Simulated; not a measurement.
# TaN: a jump of V

Aim: the barrier when V trades places with a neighbouring Ta vacancy in TaN, in a supercell of 12 host sites. The ends are relaxed and joined by a climbing-image nudged elastic band.

Method: DFT PBE, scalar-relativistic, plane waves, PAW.

3 further runs of the same task are left out: 3 set aside as unsound or not needed.

**1. The system as given**

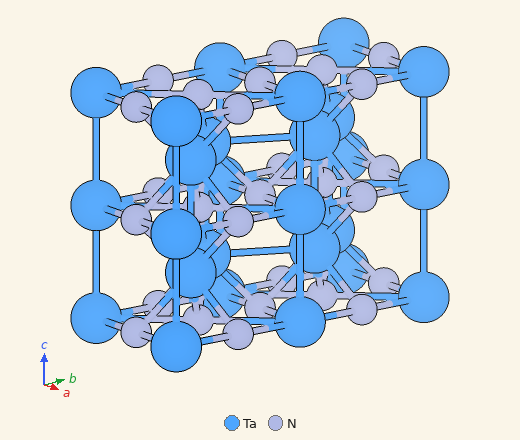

The starting structure, seen slightly off an axis (tantalum blue, nitrogen light blue). 1×2×2 cells are drawn. Atoms on the faces are drawn again on the opposite ones.

Structure file:

```
Ta N
1.0
     5.26356    0.00000    0.00000
    -2.63178    4.55838    0.00000
     0.00000    0.00000    2.92180
Ta N
3 3
Direct
  0.00000 0.00000 0.00000
  0.33333 0.66667 0.50000
  0.66667 0.33333 0.50000
  0.50000 0.00000 0.00000
  0.50000 0.50000 0.00000
  0.00000 0.50000 0.00000
```

This cell was relaxed beforehand with the same method: volume 11.68 Å³/atom, gap on the mesh none (metal).

**2. The defect cell, relaxed**

The supercell's rows are 0 1 0; 1 0 0; 0 0 -2 in vectors of the relaxed cell. Atom 1 is the V that will move.

input.yaml

```yaml
crystal:
  lattice:
    - [-2.6317805127, 4.5583775624, 0.0]
    - [5.2635610254, 0.0, 0.0]
    - [0.0, 0.0, -5.8436023298]
  atoms:
    - { symbol: V, position: [0.0, 0.0, 0.5], spin: 2.0 }
    - { symbol: Ta, position: [0.6666666667, 0.3333333333, 0.25] }
    - { symbol: Ta, position: [0.6666666667, 0.3333333333, 0.75] }
    - { symbol: Ta, position: [0.3333333333, 0.6666666667, 0.25] }
    - { symbol: Ta, position: [0.3333333333, 0.6666666667, 0.75] }
    - { symbol: "N", position: [0.0, 0.5, 0.5] }
    - { symbol: "N", position: [0.0, 0.5, 0.0] }
    - { symbol: "N", position: [0.5, 0.5, 0.5] }
    - { symbol: "N", position: [0.5, 0.5, 0.0] }
    - { symbol: "N", position: [0.5, 0.0, 0.5] }
    - { symbol: "N", position: [0.5, 0.0, 0.0] }
basis:
  ecutwfc: 420
  xc_grid: 2
kpoints:
  mp_grid: { grid: [5, 5, 4], shift: [0.0, 0.0, 0.5] }
hamiltonian:
  xc: pbe
scf:
  occupations: { method: gaussian, width: 0.1 }
output:
  forces: true
  stress: false
  eigenvalues: true
  populations: true
  write_density: true
  write_potential: true
  elf: true
  volumetric_format: npy
magnetization:
  spin_polarized: true
relax:
  adjacent_minimum: "off"
  f_tol: 0.02
  max_steps: 60
```

Started as:

```console
$ dft run input.yaml --threads 4 --pin off --max-ram 10240MiB --backend cpu --events-out ev --progress --plain --runs-dir out
```

Output, shortened:

```text
Warning: RAYON_NUM_THREADS=4 ignored (pool sized by the plan → 4); use --threads N
[...]
Pseudopotentials: kind: paw
Pseudopotential: V, paw, valence charge 13, recommended cutoff 420 eV (normal), V.paw
Pseudopotential: Ta, paw, valence charge 13, recommended cutoff 420 eV (normal), Ta.paw
Pseudopotential: N, paw, valence charge 5, recommended cutoff 420 eV (normal), N.paw
Functional definition: PBE
[...]
Crystal: 11 atoms, lattice volume = 140.207 Å³
Basis set: ecut = 420 eV, 2749 PW (Γ), exchange–correlation on 72×72×80 points (8 copies of the dense FFT grid, shifted against one another)
Bands: 60, of which v1, the nominal top of the filled ones, is band 48 counted from 1 (47 counted from 0)
Symmetry: 24 space group operations
[...]
relax step   1: F+E_penalty+E_count = -44952.76227793 eV  Δ(F+E_penalty+E_count) = +0.000e0 eV  max|allowed force component| = 1.876e0 eV/Å  Δτ_max = 0.0000 Å  (13 SCF iters, dr2 threshold 1.00e-5 eV, accepted)
[...]
relax step   2: F+E_penalty+E_count = -44952.89653522 eV  Δ(F+E_penalty+E_count) = -1.343e-1 eV  max|allowed force component| = 2.813e-1 eV/Å  Δτ_max = 0.0418 Å  (10 SCF iters, dr2 threshold 1.00e-4 eV, accepted)
SCF iter   1: F=—  HF=-44952.899850 eV  |F-HF|=—  |Δ(HF+E_count)|=         —  Δρ=5.32e-4 (↑5.32e-4 ↓5.27e-4)  dr2=1.82e-3  dr2_m=9.87e-6  M=3.537 μB ∫|m|=3.779 μB  β_m=0.65  ethr=1.84e-5  ⟨swp⟩=2.0  Hψ=2054  notcnv=0
[...]
spin=Collinear: Kerker preconditioning applied to the charge; magnetization (m = ρ↑ − ρ↓) channel mixes plain (no charge-response kernel on spin).
```

**3. The log goes on: V on a Ta site beside a Ta vacancy, charge +0, atoms relaxed**

Output, continued:

```text
SCF iter   2: F=—  HF=-44952.899607 eV  |F-HF|=—  |Δ(HF+E_count)|=   2.43e-4  Δρ=2.43e-4 (↑2.36e-4 ↓2.43e-4)  dr2=3.05e-4  dr2_m=2.33e-6  M=3.537 μB ∫|m|=3.779 μB  β_m=0.41  ethr=1.92e-6  ⟨swp⟩=2.0  Hψ=1907  notcnv=0
SCF iter   3: F=—  HF=-44952.899558 eV  |F-HF|=—  |Δ(HF+E_count)|=   4.89e-5  Δρ=1.12e-4 (↑1.04e-4 ↓1.12e-4)  dr2=5.86e-5  dr2_m=1.31e-6  M=3.537 μB ∫|m|=3.779 μB  β_m=0.69  ethr=3.21e-7  ⟨swp⟩=2.0  Hψ=1660  notcnv=0
SCF iter   4: F=—  HF=-44952.899549 eV  |F-HF|=—  |Δ(HF+E_count)|=   9.51e-6  Δρ=2.09e-5 (↑2.09e-5 ↓1.70e-5)  dr2=4.93e-6  dr2_m=6.02e-8  M=3.537 μB ∫|m|=3.778 μB  β_m=0.85  ethr=6.17e-8  ⟨swp⟩=2.0  Hψ=1777  notcnv=0
SCF iter   5: F=-44952.899547 eV  HF=-44952.899548 eV  |F-HF|=1.04e-6  |Δ(HF+E_count)|=   4.31e-7  Δρ=2.40e-5 (↑2.40e-5 ↓1.13e-5)  dr2=1.78e-6  dr2_m=1.42e-7  M=3.536 μB ∫|m|=3.778 μB  ethr=5.19e-9  ⟨swp⟩=14.6  Hψ=10222  notcnv=0
SCF 3 converged in 5 iterations: F = -44952.899547 eV  dr2 = 1.78e-6
relax step   3: F+E_penalty+E_count = -44952.89954737 eV  Δ(F+E_penalty+E_count) = -3.012e-3 eV  max|allowed force component| = 4.129e-3 eV/Å  Δτ_max = 0.0054 Å  (5 SCF iters, dr2 threshold 4.94e-6 eV, accepted)
iter 1 solved again at ethr=1.34e-9 eV; its pass at ethr=3.10e-3 eV (dr2=1.27e-6 eV) is discarded
SCF iter   1: F=—  HF=-44952.899548 eV  |F-HF|=—  |Δ(HF+E_count)|=         —  Δρ=1.28e-5 (↑1.28e-5 ↓1.19e-5)  dr2=1.27e-6  dr2_m=8.51e-9  M=3.537 μB ∫|m|=3.778 μB  β_m=0.65  ethr=1.34e-9  ⟨swp⟩=1.0  Hψ=2920  notcnv=0
preconditioner: auto → Kerker (q_TF=auto, 2.311 Å⁻¹)  [metal: Δε(μ)=0.024 eV  Ē_g=9.006 eV  σ=0.100 eV  W_gap=0.14  n_scr=22 (ndim 8)  ℏωp=23.3 eV  f_vac=0.043  D(μ)=3.07/eV (n_scr^D=20)]
spin=Collinear: Kerker preconditioning applied to the charge; magnetization (m = ρ↑ − ρ↓) channel mixes plain (no charge-response kernel on spin).
SCF iter   2: F=—  HF=-44952.899548 eV  |F-HF|=—  |Δ(HF+E_count)|=   8.01e-8  Δρ=6.83e-6 (↑6.83e-6 ↓6.38e-6)  dr2=4.11e-7  dr2_m=2.66e-9  M=3.537 μB ∫|m|=3.778 μB  β_m=0.45  ethr=1.34e-9  ⟨swp⟩=2.0  Hψ=1744  notcnv=0
SCF iter   3: F=—  HF=-44952.899548 eV  |F-HF|=—  |Δ(HF+E_count)|=   3.16e-8  Δρ=4.26e-6 (↑4.26e-6 ↓3.31e-6)  dr2=2.16e-7  dr2_m=2.82e-9  M=3.537 μB ∫|m|=3.778 μB  β_m=0.72  ethr=4.33e-10  ⟨swp⟩=2.0  Hψ=1438  notcnv=0
SCF iter   4: F=—  HF=-44952.899548 eV  |F-HF|=—  |Δ(HF+E_count)|=   2.01e-7  Δρ=2.08e-6 (↑2.08e-6 ↓1.61e-6)  dr2=7.15e-8  dr2_m=2.69e-10  M=3.537 μB ∫|m|=3.778 μB  β_m=0.86  ethr=2.27e-10  ⟨swp⟩=2.2  Hψ=2063  notcnv=0
SCF iter   5: F=-44952.899548 eV  HF=-44952.899548 eV  |F-HF|=5.47e-8  |Δ(HF+E_count)|=   2.85e-8  Δρ=5.20e-6 (↑5.20e-6 ↓1.55e-6)  dr2=7.53e-8  dr2_m=6.92e-9  M=3.537 μB ∫|m|=3.778 μB  ethr=7.53e-11  ⟨swp⟩=8.1  Hψ=8090  notcnv=0
SCF 4 converged in 5 iterations: F = -44952.899548 eV  dr2 = 7.53e-8
relax step   4: F+E_penalty+E_count = -44952.89954838 eV  Δ(F+E_penalty+E_count) = -1.015e-6 eV  max|allowed force component| = 3.925e-3 eV/Å  Δτ_max = 0.0000 Å  (5 SCF iters, accepted)
SCF converged after 5 iterations
Magnetization: 3.5366 μB (49.2683 up, 45.7317 down)
Absolute magnetization: 3.7809 μB (∫|ρ↑−ρ↓|, with the PAW one-centre terms)
Spin contamination: 0.1651 ħ² per cell (⟨S²⟩ above its minimum at these occupations)
Per-site moments (μB) at R_I (Å): [(2.6179969773320955, 1.0856094614927903), (0.012832803185994309, 0.8591514595689544), (0.01283280318599417, 0.8591514595689544), (0.012832803185994356, 0.8591514595689544), (0.012832803185994333, 0.8591514595689544), (-0.030202069783263084, 0.8799505976720706), (0.0374553677696482, 0.8591514595689544), (-0.030202069783263133, 0.8799505976720706), (0.037455367769648244, 0.8591514595689547), (-0.03020206978326227, 0.8799505976720706), (0.03745536776964826, 0.8591514595689547)]
Free energy (F): -44952.899548 eV
Harris-Foulkes:  -44952.899548 eV  (|F-HF|=5.47e-8)
Internal energy: -44952.884187 eV  (E = F + TS)
E sigma→0 (E₀):  -44952.891868 eV
Entropy (-TS):   -0.015361 eV (-1.396 meV/atom)
Fermi energy:    14.650452 eV
--- Per-component energies (eV) ---
  E_band       = -754.591799
  E_kinetic    = 2583.258301
  E_local      = -5772.205181  (includes V_loc(G=0)·N_el)
  E_nonlocal   = 292.848362
  E_hartree    = 2176.024920
  E_xc         = -1363.481950
  E_vxc        = -1438.090300  (∫ρ·V_xc dr)
  E_paw        = -35468.119461  (= ΣΔE_a)
  E_vpaw       = -772.452237  (= ΣTr[D̂ρ^β])
  E_aug_tail   = 0.001566  (compensation charges beyond the density's cutoff)
  E_ewald      = -7401.210744
  E_smearing   = -0.015361  (= −TS)
  E_closure    = -0.000000  (closes the sum)
  Σ components = -44952.899548   (vs F -44952.899548, Δ=0.00e0)
--- Forces (eV/Å), atoms counted from 1 ---
  atom   1  V      0.00000000    -0.00000000     0.00000000
  atom   2  Ta    -0.00000000     0.00000000     0.00392513
  atom   3  Ta    -0.00000000     0.00000000    -0.00392513
  atom   4  Ta     0.00000000    -0.00000000     0.00392513
  atom   5  Ta     0.00000000    -0.00000000    -0.00392513
  atom   6  N      0.00000000     0.00000000     0.00000000
  atom   7  N      0.00000000    -0.00000000     0.00000000
  atom   8  N      0.00000000     0.00000000     0.00000000
  atom   9  N     -0.00000000     0.00000000     0.00000000
  atom  10  N      0.00000000     0.00000000     0.00000000
  atom  11  N      0.00000000     0.00000000    -0.00000000
  max |Σ_I F_I| component: 2.54e-17 eV/Å
--- Band table (eV; the first three rows and the last of 20) ---
  k-point 0 ↑: bands = ["-54.6022", "-54.5637", "-54.5604", "-54.5226", "-50.4161", "-24.3676", "-24.3676", "-24.1717", "-21.6548", "-21.4722", "-21.4279", "-21.4279", "-21.2958", "-21.2958", "-21.0299", "-21.0299", "-20.9324", "-20.9324", "-20.8529", "-20.7374", "-2.7536", "-0.7677", "-0.7677", "-0.2653", "0.1282", "0.1282", "5.2507", "6.4992", "7.3909", "7.3909", "8.5508", "8.5508", "8.6140", "8.6140", "9.0786", "9.0786", "9.4163", "10.3148", "11.6893", "11.6893", "12.0587", "12.0587", "12.1099", "13.1195", "13.1195", "13.1222", "13.8978", "13.9589", "13.9589", "14.2341", "15.6539", "15.6539", "15.7536", "15.8368", "15.8368", "16.4594", "16.9334", "16.9334", "17.8587", "18.4964"]
  k-point 1 ↑: bands = ["-54.5919", "-54.5708", "-54.5536", "-54.5327", "-50.4161", "-24.3676", "-24.3676", "-24.1717", "-21.4482", "-21.3928", "-21.3928", "-21.3319", "-21.3319", "-21.2833", "-21.0814", "-21.0045", "-21.0045", "-20.9583", "-20.9583", "-20.9430", "-2.1562", "-1.0743", "-0.5278", "-0.5278", "-0.1153", "-0.1153", "6.2969", "7.6774", "7.8289", "7.8289", "7.9956", "8.5364", "8.5364", "8.6491", "8.6491", "8.8589", "8.8589", "9.2401", "10.8033", "10.8033", "11.1906", "11.1906", "12.9213", "13.1933", "13.8082", "13.8930", "13.8930", "14.0765", "14.0765", "14.2499", "14.6399", "16.3426", "16.3426", "16.5198", "16.5926", "16.5926", "17.7213", "17.7213", "17.8265", "17.9346"]
  k-point 2 ↑: bands = ["-54.5990", "-54.5670", "-54.5572", "-54.5257", "-50.4161", "-24.3678", "-24.3677", "-24.1718", "-21.6395", "-21.4879", "-21.4364", "-21.3993", "-21.3035", "-21.2694", "-21.0606", "-21.0207", "-20.9597", "-20.9242", "-20.8432", "-20.7472", "-2.5715", "-0.7792", "-0.7493", "-0.3004", "-0.2221", "0.1275", "5.7559", "6.6286", "7.5587", "7.6149", "8.3128", "8.3963", "8.5684", "8.6745", "9.1358", "9.2483", "9.3859", "10.1224", "11.0491", "11.5843", "11.6560", "11.9121", "12.0995", "12.5130", "13.1476", "13.1514", "13.4074", "14.1216", "14.3720", "14.9322", "14.9964", "15.7432", "15.7605", "16.3006", "16.5463", "16.9848", "17.0541", "17.3629", "17.4677", "18.0348"]
  k-point 9 ↓: bands = ["-54.5660", "-54.5581", "-54.5450", "-54.5372", "-47.7439", "-21.8210", "-21.8204", "-21.4174", "-21.3607", "-21.3574", "-21.3296", "-21.2984", "-21.2353", "-21.1803", "-21.1377", "-21.0848", "-21.0026", "-20.9758", "-20.9586", "-20.9144", "-1.4470", "-1.1077", "-0.7406", "-0.6169", "-0.5861", "-0.1104", "7.2398", "7.3819", "7.5465", "7.8365", "8.1026", "8.2141", "8.9635", "9.1244", "9.1588", "9.3194", "9.4642", "9.7332", "10.2677", "10.3440", "10.5225", "11.2092", "11.2805", "12.0352", "14.6763", "15.1316", "15.4440", "15.5532", "15.8486", "16.0489", "16.6054", "16.8584", "16.9466", "17.0438", "17.0553", "17.4314", "17.4428", "17.6413", "17.8361", "17.9669"]
--- Relaxed structure (4 steps of the walk, 4 accepted, 0 SCFs on fresh bases) ---
  F+E_penalty+E_count = -44952.89954838 eV   max|allowed force component| = 3.925e-3 eV/Å
  atoms:
    - { symbol: V, position: [3.018738664942345e-35, 1.3058035514114637e-35, 0.5] }
    - { symbol: Ta, position: [0.6666666666666667, 0.3333333333333333, 0.24377468696432952] }
    - { symbol: Ta, position: [0.6666666666666667, 0.3333333333333333, 0.7562253130356705] }
    - { symbol: Ta, position: [0.3333333333333333, 0.6666666666666666, 0.24377468696432952] }
    - { symbol: Ta, position: [0.3333333333333333, 0.6666666666666666, 0.7562253130356705] }
    - { symbol: N, position: [5.648382120917636e-35, 0.49999999999999994, 0.5] }
    - { symbol: N, position: [-2.8016855535134235e-35, 0.49999999999999994, -3.994899732903441e-36] }
    - { symbol: N, position: [0.5, 0.5, 0.5] }
    - { symbol: N, position: [0.5, 0.5, 3.994899732903442e-35] }
    - { symbol: N, position: [0.5, 2.7755575615628914e-17, 0.5] }
    - { symbol: N, position: [0.5, 2.7755575615628914e-17, -3.994899732903441e-36] }
--- Löwdin populations: 11 sites ---
  site symbol       q [e]    m [muB]
     0      V     12.2668     3.2570
     1     Ta     11.9486     0.0546
     2     Ta     11.9486     0.0546
     3     Ta     11.9486     0.0546
     4     Ta     11.9486     0.0546
     5      N      5.7768    -0.0433
     6      N      5.6910     0.0436
     7      N      5.7768    -0.0433
     8      N      5.6910     0.0436
     9      N      5.7768    -0.0433
    10      N      5.6910     0.0436
  spilling = 0.005636 (of n_electrons = 95.000000)
```

It took 67 s on 4 threads of Intel Xeon at 2.50GHz (Skylake/Cascade Lake), shared host; peak memory 0.66 GiB.

The steps of the relaxation:

```tsv
step	energy from step 1 (eV/cell)	largest force component (eV/Å)
1	0.0000	1.8764
2	-0.1343	0.2812
3	-0.1373	0.0041
4	-0.1373	0.0039
```

Step 1 is the start. Step 4 solves the same geometry again.

The largest move, 0.04 Å, is shared by several atoms, Ta2 among them.

Total moment 3.54 μB. The largest moments inside atomic spheres (μB): V1 (2.62).

The maps below use the cell's axes, with the origin moved to put the defect at the centre.

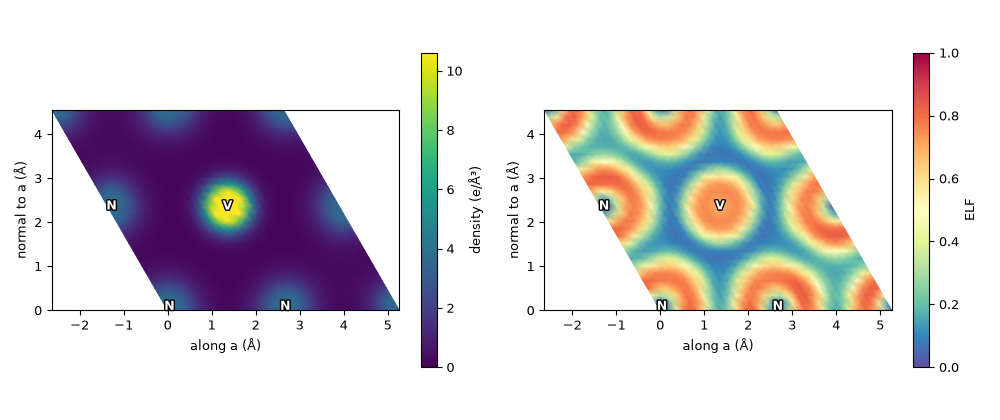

Density (left) and ELF (right) in a lattice plane of the grid's cell (edges 5.26 and 5.26 Å, at 0.500 of the third edge), which holds V and N. Only atoms in the plane are labelled; the density scale stops at 10.61 e/Å³. Both are smooth fields of the valence electrons: close to the nuclei they are not physical.

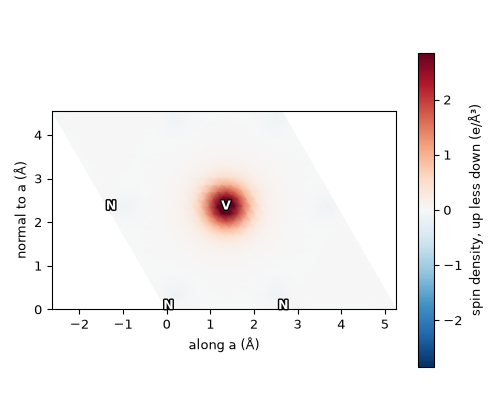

Spin density in a lattice plane of the grid's cell (edges 5.26 and 5.26 Å, at 0.500 of the third edge), which holds V and N.

The highest ELF values outside the cores: 0.84 in the shell around N, 0.7 Å from N.

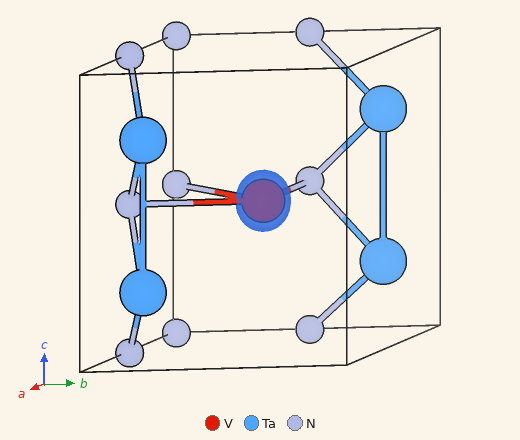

Surfaces of spin density at ±0.880 e/Å³ (blue: more up, orange: more down), with the defect at the middle of the cell.

(Continued in part 2 of 4.)
